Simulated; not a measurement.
**H₃O− (singlet): trial inputs and their diagnosis**

3 inputs are run for H₃O− (singlet) as typed; the log has to tell whether the result can be used and what must change.

The runs use an electronic-structure code, Gaussian basis; the settings change from run to run.

25 further runs of the same task are left out: 2 for a known fault of the program, 9 that didn't finish, 14 set aside as unsound or not needed.

## 1. The geometry

The geometry is a PBE0/def2-TZVPD stationary point (not a proven minimum) of the parent state, kept for this charge and spin.

4 atoms, charge -1, spin multiplicity 1.

Atoms are counted from 1 here; the program's logs count them from 0.

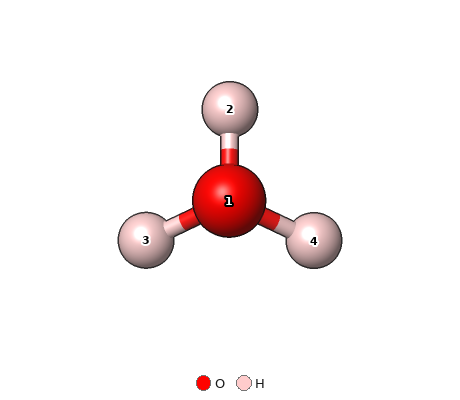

The structure; oxygen red, hydrogen pink; atoms are numbered from 1 in the order of the file.

## 2. Input 1

Contents of in.yaml:

```yaml
crystal:
  periodic: [false, false, false]
  atoms:
    - {symbol: O, position_ang: [0.053909, -0.002347, 0.000000]}
    - {symbol: H, position_ang: [-0.277338, 0.934360, 0.000002]}
    - {symbol: H, position_ang: [-0.289188, -0.448554, 0.883737]}
    - {symbol: H, position_ang: [-0.289189, -0.448551, -0.883738]}
basis:
  gaussian: {orbitals: def2-SVP}
total_charge: -1
magnetization: {spin_polarized: false, initial_magnetization: 1}
correlation: {method: fic_nevpt4_sd, electrons: valence, active_space: {window: {electrons: 4, orbitals: 3}, states: [{multiplicity: 1, weights: [1, 1]}]}}
```

Run with:

```bash
$ dft run in.yaml --threads 1 --pin off --events-out ev --progress --plain --max-ram 2393MiB
```

The log of the run:

```text
Error: a molecule whose nuclei and cores have a total charge of 11 cannot have a net charge of -1 together with 1 unpaired electrons
```

Wall time 0.03 s (1 thread of Arm Neoverse V1, shared host).

Diagnosis: The run was refused. The number of unpaired electrons doesn't fit the electron count. To mend it, make charge and initial_magnetization agree.

## 3. Input 2

Contents of in.yaml:

```yaml
crystal:
  periodic: [false, false, false]
  atoms:
    - {symbol: O, position_ang: [0.053909, -0.002347, 0.000000]}
    - {symbol: H, position_ang: [-0.277338, 0.934360, 0.000002]}
    - {symbol: H, position_ang: [-0.289188, -0.448554, 0.883737]}
    - {symbol: H, position_ang: [-0.289189, -0.448551, -0.883738]}
basis:
  gaussian: {orbitals: def2-TZVP}
total_charge: -1
magnetization: {spin_polarized: false}
hamiltonian: {xc: {name: PBE0}}
correlation: {method: caspt2, electrons: outside_noble_gas}
accuracy: high
scf: {omitted_lower_state_checks: [cluster_reference]}
```

Launched as before.

The log of the run:

```text
Error: YAML parse error: error: line 13 column 23: unknown variant `caspt2`, expected one of mp2, rpa, ccsd, ccsd_t, bccd, bccd_t, ccsdt, ccsdt_q, ccsdt_q_b, ccsdtq, fci, sc_nevpt2, fic_nevpt4_sd, fic_mrcisd_q, fic_mrcisd_q_relaxed
  --> <input>:13:23
   |
11 | magnetization: {spin_polarized: false}
12 | hamiltonian: {xc: {name: PBE0}}
13 | correlation: {method: caspt2, electrons: outside_noble_gas}
   |                       ^ unknown variant `caspt2`, expected one of mp2, rpa, ccsd, ccsd_t, bccd, bccd_t, ccsdt, ccsdt_q, ccsdt_q_b, ccsdtq, fci, sc_nevpt2, fic_nevpt4_sd, fic_mrcisd_q, fic_mrcisd_q_relaxed
14 | accuracy: high
15 | scf: {omitted_lower_state_checks: [cluster_reference]}
   |
```

Wall time 0.03 s (1 thread of Arm Neoverse V1, shared host).

**Diagnosis.** The run was refused. The method's name isn't one that the program knows. To mend it, name one from the list in the message.

## 4. Input 3

Contents of in.yaml:

```yaml
crystal:
  periodic: [false, false, false]
  atoms:
    - {symbol: O, position_ang: [0.053909, -0.002347, 0.000000]}
    - {symbol: H, position_ang: [-0.277338, 0.934360, 0.000002]}
    - {symbol: H, position_ang: [-0.289188, -0.448554, 0.883737]}
    - {symbol: H, position_ang: [-0.289189, -0.448551, -0.883738]}
basis:
  gaussian: {orbitals: aug-cc-pVDZ}
total_charge: -1
magnetization: {spin_polarized: false}
correlation: {method: ccsd_t, frozen_orbitals: {O: 9}}
scf: {omitted_lower_state_checks: [cluster_reference]}
```

Same command.

The log of the run:

```text
Functional definition: HF
  name "HF"
  cite "Fock, Z. Phys. 61, 126 (1930) doi:10.1007/BF01340294"
  parent pbe
  exchange = exact_x
  correlation = 0
these checks for a lower state are left out or cut short: cluster_reference
Error: "frozen_orbitals" has no count for H
```

It took 0.03 s on 1 thread of Arm Neoverse V1, shared host.

**Diagnosis.** The run was refused. The frozen-orbital counts are incomplete or too large. Cure: leave frozen_orbitals out, or give each element a count that its core has.

## 5. Summary

| input | level | ended | cause | time |
| --- | --- | --- | --- | --- |
| 1 | NEVPT4(SD)(4,3)/def2-SVP | refused | the number of unpaired electrons doesn't fit the electron count | 0.03 s |
| 2 | 'caspt2'/def2-TZVP | refused | the method's name isn't one that the program knows | 0.03 s |
| 3 | CCSD(T) on RHF/aug-cc-pVDZ | refused | the frozen-orbital counts are incomplete or too large | 0.03 s |

3 refused.
